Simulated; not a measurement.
# C₃H₉InS₃: one molecule under many settings

Aim: run C₃H₉InS₃ under a spread of inputs, and see what each costs and gives.

The runs use an electronic-structure code, Gaussian basis; the settings change from run to run.

**1. The relaxed structure**

The structure was relaxed beforehand with PBE0-D4 in a triple-zeta def2 set. In takes a core potential in def2 sets; no spin-orbit term is included.

SMILES `C[S][In]([S]C)[S]C`, 16 atoms, charge 0, spin multiplicity 1.

Atoms are counted from 1 here; the program's logs count them from 0.

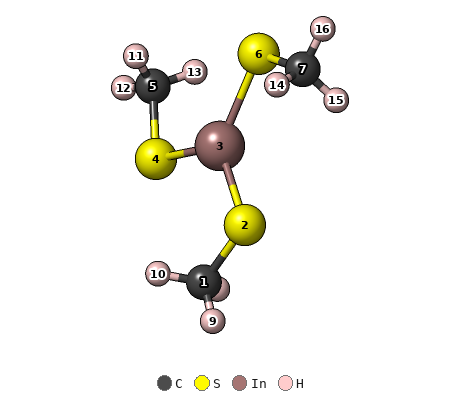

The structure; carbon dark grey, sulfur yellow, indium brown, hydrogen pink; atoms are numbered from 1 in the order of the file.

**2. B2PLYP/def2-mTZVP**

This run has charge +1, multiplicity 2.

The input, in.yaml:

```yaml
crystal:
  periodic: [false, false, false]
  atoms:
    - {symbol: C, position_ang: [-2.764182, 1.671518, 0.380928]}
    - {symbol: S, position_ang: [-1.119168, 2.072465, -0.290910]}
    - {symbol: In, position_ang: [0.000408, 0.000084, 0.000213]}
    - {symbol: S, position_ang: [-1.145515, -1.842386, 0.961999]}
    - {symbol: C, position_ang: [0.162406, -3.110048, 0.939225]}
    - {symbol: S, position_ang: [2.265551, -0.229618, -0.670141]}
    - {symbol: C, position_ang: [2.601639, 1.438476, -1.320224]}
    - {symbol: H, position_ang: [-2.709429, 1.392704, 1.432179]}
    - {symbol: H, position_ang: [-3.363681, 2.577340, 0.289748]}
    - {symbol: H, position_ang: [-3.244637, 0.875674, -0.186264]}
    - {symbol: H, position_ang: [0.493101, -3.325398, -0.075757]}
    - {symbol: H, position_ang: [-0.276220, -4.013331, 1.363407]}
    - {symbol: H, position_ang: [1.014993, -2.815367, 1.549280]}
    - {symbol: H, position_ang: [1.958494, 1.674758, -2.166662]}
    - {symbol: H, position_ang: [2.488342, 2.198524, -0.548629]}
    - {symbol: H, position_ang: [3.637907, 1.434614, -1.658401]}
basis:
  gaussian: {orbitals: def2-mTZVP}
total_charge: 1
magnetization: {spin_polarized: true, initial_magnetization: 1}
hamiltonian: {xc: {name: B2PLYP}}
output: {forces: true}
```

On the command line:

```console
$ dft run in.yaml --threads 2 --pin off --events-out ev --progress --plain --max-ram 32768MiB --backend cpu
```

Log (excerpt; [...] marks lines left out):

```text
Functional definition: B2PLYP
  name "B2PLYP"
  cite "Grimme, J. Chem. Phys. 124, 034108 (2006) doi:10.1063/1.2148954"
  cite "Becke, Phys. Rev. A 38, 3098 (1988) doi:10.1103/PhysRevA.38.3098"
  cite "Lee, Yang & Parr, Phys. Rev. B 37, 785 (1988) doi:10.1103/PhysRevB.37.785"
[...]
1863 factors; integrals over basis functions are off by at most 1.2e-3 eV
[...]
mean field -40901.88252188 eV, -1503.1164583874 hartree, gradient 2.0e-6 eV, S^2 0.761738; 13 other end points of the search recorded, 0 dependent functions left out
22 core orbitals not correlated: weight in the atoms' cores, before any rotation towards them, 1.000 or more for the frozen orbitals, at most 0.000 for the correlated occupied ones
reference -40901.88274530 eV, -1503.1164665979 hartree; 26, 25 occupied and 138, 139 virtual orbitals, 1863 factors
second order -30.87741885 eV of doubles, -0.00000000 eV of singles
[...]
Total energy: -40910.21964839 eV, -1503.4228421354 hartree
Atom 0 at    -2.764182     1.671518     0.380928 Å, force    -0.655621    -0.038354     0.229512 eV/Å
Atom 1 at    -1.119168     2.072465    -0.290910 Å, force     0.242811     0.071415    -0.104358 eV/Å
Atom 2 at     0.000408     0.000084     0.000213 Å, force     0.363999     0.796729    -0.372257 eV/Å
Atom 3 at    -1.145515    -1.842386     0.961999 Å, force    -0.188172    -0.475905     0.214297 eV/Å
Atom 4 at     0.162406    -3.110048     0.939225 Å, force    -0.052987    -0.669527     0.223114 eV/Å
Atom 5 at     2.265551    -0.229618    -0.670141 Å, force     0.153842    -0.465330     0.096662 eV/Å
Atom 6 at     2.601639     1.438476    -1.320224 Å, force     0.194353     0.464222    -0.212937 eV/Å
Atom 7 at    -2.709429     1.392704     1.432179 Å, force    -0.026541     0.103443    -0.104428 eV/Å
Atom 8 at    -3.363681     2.577340     0.289748 Å, force     0.068427    -0.133738     0.020117 eV/Å
Atom 9 at    -3.244637     0.875674    -0.186264 Å, force     0.018097     0.145514     0.027671 eV/Å
Atom 10 at     0.493101    -3.325398    -0.075757 Å, force    -0.035737     0.119930     0.017871 eV/Å
Atom 11 at    -0.276220    -4.013331     1.363407 Å, force     0.087762     0.116165    -0.062920 eV/Å
Atom 12 at     1.014993    -2.815367     1.549280 Å, force    -0.058231     0.097056    -0.052405 eV/Å
Atom 13 at     1.958494     1.674758    -2.166662 Å, force     0.027646    -0.034451     0.060047 eV/Å
Atom 14 at     2.488342     2.198524    -0.548629 Å, force    -0.003399    -0.064260    -0.035529 eV/Å
Atom 15 at     3.637907     1.434614    -1.658401 Å, force    -0.136247    -0.032908     0.055542 eV/Å
Dipole moment:    -0.135416    -0.474944     0.195806 e Å
```

Run time: 2.4 min. Hardware: 2 threads of AMD EPYC 7R13, shared host; peak memory 1.2 GiB.

Largest force 0.952 eV/Å, ⟨S²⟩ 0.762.

**3. B97/def2-mTZVPP**

This run has the search for lower states set to full.

Edit in.yaml of step 2 so:

```diff
@@ -20,6 +20,4 @@
 basis:
-  gaussian: {orbitals: def2-mTZVP}
-total_charge: 1
-magnetization: {spin_polarized: true, initial_magnetization: 1}
-hamiltonian: {xc: {name: B2PLYP}}
-output: {forces: true}
+  gaussian: {orbitals: def2-mTZVPP}
+hamiltonian: {xc: {name: B97}}
+scf: {lower_state_search: full}
```

Same command.

Log (excerpt; [...] marks lines left out):

```text
Functional definition: B97
  name "B97"
  cite "Becke, J. Chem. Phys. 107, 8554 (1997) doi:10.1063/1.475007"
[...]
      + integral(e_c_pw_opposite_spin*poly(b97_u_opposite, cos0, cos1, cos2))
2238 factors; their error is unknown
[...]
mean field -40937.53924638 eV, -1504.4268188436 hartree, gradient 4.2e-5 eV, S^2 0.000000; 0 other end points of the search recorded, 0 dependent functions left out
reference -40937.53928222 eV, -1504.4268201607 hartree; 48, 48 occupied and 171, 171 virtual orbitals, 2238 factors
Total energy: -40937.53928222 eV, -1504.4268201607 hartree
```

Wall time 16 s (2 threads of AMD EPYC 7R13, shared host).

**4. PBE0-DH/def2-mTZVP**

This run has multiplicity 3, finite nuclei.

Edit in.yaml of step 3 so:

```diff
@@ -20,4 +20,4 @@
 basis:
-  gaussian: {orbitals: def2-mTZVPP}
-hamiltonian: {xc: {name: B97}}
-scf: {lower_state_search: full}
+  gaussian: {orbitals: def2-mTZVP, nuclear_model: gaussian}
+magnetization: {spin_polarized: true, initial_magnetization: 2}
+hamiltonian: {xc: {name: PBE0-DH}}
```

Launched as before.

Log (excerpt; [...] marks lines left out):

```text
Functional definition: PBE0-DH
  name "PBE0-DH"
  cite "Brémond & Adamo, J. Chem. Phys. 135, 024106 (2011) doi:10.1063/1.3604569"
  cite "Perdew, Burke & Ernzerhof, Phys. Rev. Lett. 77, 3865 (1996) doi:10.1103/PhysRevLett.77.3865"
[...]
1863 factors; integrals over basis functions are off by at most 1.2e-3 eV
[...]
mean field -40913.18305573 eV, -1503.5317453466 hartree, gradient 7.4e-6 eV, S^2 2.010945; 7 other end points of the search recorded, 0 dependent functions left out
22 core orbitals not correlated: weight in the atoms' cores, before any rotation towards them, 1.000 or more for the frozen orbitals, at most 0.000 for the correlated occupied ones
reference -40913.18308859 eV, -1503.5317465542 hartree; 27, 25 occupied and 137, 139 virtual orbitals, 1863 factors
second order -31.56324969 eV of doubles, -0.00000000 eV of singles
Total energy: -40917.12849480 eV, -1503.6767375582 hartree
```

It took 85 s on 2 threads of AMD EPYC 7R13, shared host; peak memory 1 GiB.

⟨S²⟩ 2.011.

**5. B97M-V/def2-TZVP**

Set apart from the defaults: atoms shaken by 0.15 Å, the search for lower states set to off.

The input, in.yaml:

```yaml
crystal:
  periodic: [false, false, false]
  atoms:
    - {symbol: C, position_ang: [-2.730353, 1.532361, 0.412695]}
    - {symbol: S, position_ang: [-1.065359, 1.963332, -0.328238]}
    - {symbol: In, position_ang: [0.041454, -0.201607, -0.266875]}
    - {symbol: S, position_ang: [-1.083037, -2.260606, 1.152575]}
    - {symbol: C, position_ang: [0.218130, -3.037835, 0.806337]}
    - {symbol: S, position_ang: [2.193761, -0.138662, -0.898383]}
    - {symbol: C, position_ang: [2.500969, 1.480377, -1.355717]}
    - {symbol: H, position_ang: [-2.650835, 1.529098, 1.467860]}
    - {symbol: H, position_ang: [-3.628915, 2.603842, 0.300356]}
    - {symbol: H, position_ang: [-3.146372, 0.776271, 0.017983]}
    - {symbol: H, position_ang: [0.471489, -3.311448, -0.357058]}
    - {symbol: H, position_ang: [-0.262043, -3.864317, 1.220942]}
    - {symbol: H, position_ang: [0.968860, -2.720405, 1.519926]}
    - {symbol: H, position_ang: [2.270482, 1.692557, -2.409781]}
    - {symbol: H, position_ang: [2.360344, 2.128735, -0.368279]}
    - {symbol: H, position_ang: [3.838046, 1.339685, -1.656238]}
basis:
  gaussian: {orbitals: def2-TZVP}
hamiltonian: {xc: {name: B97M-V}}
scf: {lower_state_search: off}
output: {forces: true}
```

On the command line:

```console
$ dft run in.yaml --threads 2 --pin off --events-out ev --progress --plain --max-ram 32768MiB --backend cuda --devices 0, --max-vram 18GiB
```

Log (excerpt; [...] marks lines left out):

```text
Functional definition: B97M-V
  name "B97M-V"
  cite "Mardirossian & Head-Gordon, J. Chem. Phys. 142, 074111 (2015) doi:10.1063/1.4907719"
  cite "Becke, J. Chem. Phys. 107, 8554 (1997) doi:10.1063/1.475007"
  cite "Vydrov & Van Voorhis, J. Chem. Phys. 133, 244103 (2010) doi:10.1063/1.3521275"
  # Of w^i u^j: cxij and so on, Table III.
[...]
  gx(w, u) = cx00 + cx01*u + cx02*u^2 + (cx10 + cx11*u)*w
  gss(w, u) = css00 + css02*u^2 + css10*w + (css32*w^3 + css42*w^4)*u^2
  gos(w, u) = cos00 + cos01*u + cos03*u^3 + cos10*w + cos32*w^3*u^2
[...]
      + integral(e_c_pw_mod_opposite_spin*gos(b97_w_opposite, b97_u_opposite)) + vv10(b, c)
[...]
2107 factors; their error is unknown
[...]
mean field -40928.69882582 eV, -1504.1019393806 hartree, gradient 9.2e-6 eV, S^2 0.000000; 0 other end points of the search recorded, 0 dependent functions left out
[...]
Atom 8 at    -3.628915     2.603842     0.300356 Å, force     2.873362    -3.173198    -0.132543 eV/Å
Atom 9 at    -3.146372     0.776271     0.017983 Å, force    -2.934401    -5.443684    -2.822650 eV/Å
Atom 10 at     0.471489    -3.311448    -0.357058 Å, force     0.013478     0.705692     2.952334 eV/Å
Atom 11 at    -0.262043    -3.864317     1.220942 Å, force     1.220231    -3.378946     0.420536 eV/Å
Atom 12 at     0.968860    -2.720405     1.519926 Å, force     1.297718    -0.599404    -0.947355 eV/Å
Atom 13 at     2.270482     1.692557    -2.409781 Å, force    -0.944770     0.800941     1.036376 eV/Å
Atom 14 at     2.360344     2.128735    -0.368279 Å, force     0.336891    -0.477368    -3.160332 eV/Å
Atom 15 at     3.838046     1.339685    -1.656238 Å, force    -3.539279     0.883223     1.437770 eV/Å
Dipole moment:     0.278161    -0.086063    -0.151319 e Å
Checks for a lower state left out: stability, starts, cluster_reference, orbital_swaps, neighbouring_geometries, increment
```

It took 6.5 s on 1 × H100 (card shared with other runs) with 2 threads of AMD EPYC 7R13, shared host.

Largest force 11.229 eV/Å, dipole 1.58 D.

**6. wB97M-V/def2-TZVP**

Set apart from the defaults: atoms shaken by 0.08 Å, the search for lower states set to off.

The input, in.yaml:

```yaml
crystal:
  periodic: [false, false, false]
  atoms:
    - {symbol: C, position_ang: [-2.824402, 1.703428, 0.357281]}
    - {symbol: S, position_ang: [-1.264082, 1.988798, -0.304022]}
    - {symbol: In, position_ang: [0.130233, -0.004280, -0.071361]}
    - {symbol: S, position_ang: [-1.077955, -1.873606, 0.927516]}
    - {symbol: C, position_ang: [0.142771, -3.124768, 1.035262]}
    - {symbol: S, position_ang: [2.177560, -0.286869, -0.571297]}
    - {symbol: C, position_ang: [2.688316, 1.457288, -1.357936]}
    - {symbol: H, position_ang: [-2.671291, 1.435984, 1.310074]}
    - {symbol: H, position_ang: [-3.285321, 2.516168, 0.287457]}
    - {symbol: H, position_ang: [-3.163374, 0.854701, -0.256305]}
    - {symbol: H, position_ang: [0.478260, -3.328823, -0.040831]}
    - {symbol: H, position_ang: [-0.235820, -3.808542, 1.316367]}
    - {symbol: H, position_ang: [1.062645, -2.859661, 1.499633]}
    - {symbol: H, position_ang: [1.986071, 1.797484, -2.306720]}
    - {symbol: H, position_ang: [2.481349, 2.204545, -0.625056]}
    - {symbol: H, position_ang: [3.641035, 1.465325, -1.596198]}
basis:
  gaussian: {orbitals: def2-TZVP}
hamiltonian: {xc: {name: wB97M-V}}
scf: {lower_state_search: off}
output: {forces: true}
```

Launched as before.

Log (excerpt; [...] marks lines left out):

```text
Functional definition: wB97M-V
  name "wB97M-V"
  cite "Mardirossian & Head-Gordon, J. Chem. Phys. 144, 214110 (2016) doi:10.1063/1.4952647"
  cite "Becke, J. Chem. Phys. 107, 8554 (1997) doi:10.1063/1.475007"
  cite "Vydrov & Van Voorhis, J. Chem. Phys. 133, 244103 (2010) doi:10.1063/1.3521275"
  # Of w^i u^j: cxij and so on, Table III.
[...]
  gx(w, u) = 1 - cx + cx01*u + cx10*w
  gss(w, u) = css00 + css04*u^4 + css10*w + css20*w^2 + css43*w^4*u^3
  gos(w, u) = cos00 + cos10*w + (cos20 + cos21*u)*w^2 + (cos60 + cos61*u)*w^6
[...]
      + integral(e_c_pw_mod_opposite_spin*gos(b97_w_opposite, b97_u_opposite)) + vv10(b, c)
[...]
2152 factors; their error is unknown
519 factors; integrals over basis functions are off by at most 9.3e-6 eV
[...]
Atom 8 at    -3.285321     2.516168     0.287457 Å, force    -4.425924     6.554841    -0.772669 eV/Å
Atom 9 at    -3.163374     0.854701    -0.256305 Å, force    -1.023812     0.539275     0.663038 eV/Å
Atom 10 at     0.478260    -3.328823    -0.040831 Å, force    -0.399677    -0.113438     1.332684 eV/Å
Atom 11 at    -0.235820    -3.808542     1.316367 Å, force    -8.399151   -16.004371     6.954546 eV/Å
Atom 12 at     1.062645    -2.859661     1.499633 Å, force     0.424148     0.207167     0.970208 eV/Å
Atom 13 at     1.986071     1.797484    -2.306720 Å, force     1.855089    -1.371026     2.305625 eV/Å
Atom 14 at     2.481349     2.204545    -0.625056 Å, force    -0.017245     0.365282     0.675417 eV/Å
Atom 15 at     3.641035     1.465325    -1.596198 Å, force     4.591947    -0.424116    -1.221847 eV/Å
Dipole moment:     0.323238     0.108124    -0.111110 e Å
Checks for a lower state left out: stability, starts, cluster_reference, orbital_swaps, neighbouring_geometries, increment
```

Wall time 8.5 s (1 × H100 (card shared with other runs) with 2 threads of AMD EPYC 7R13, shared host); peak host memory 1 GiB.

Largest force 19.798 eV/Å, dipole 1.72 D.

[end of part 1 of 2]
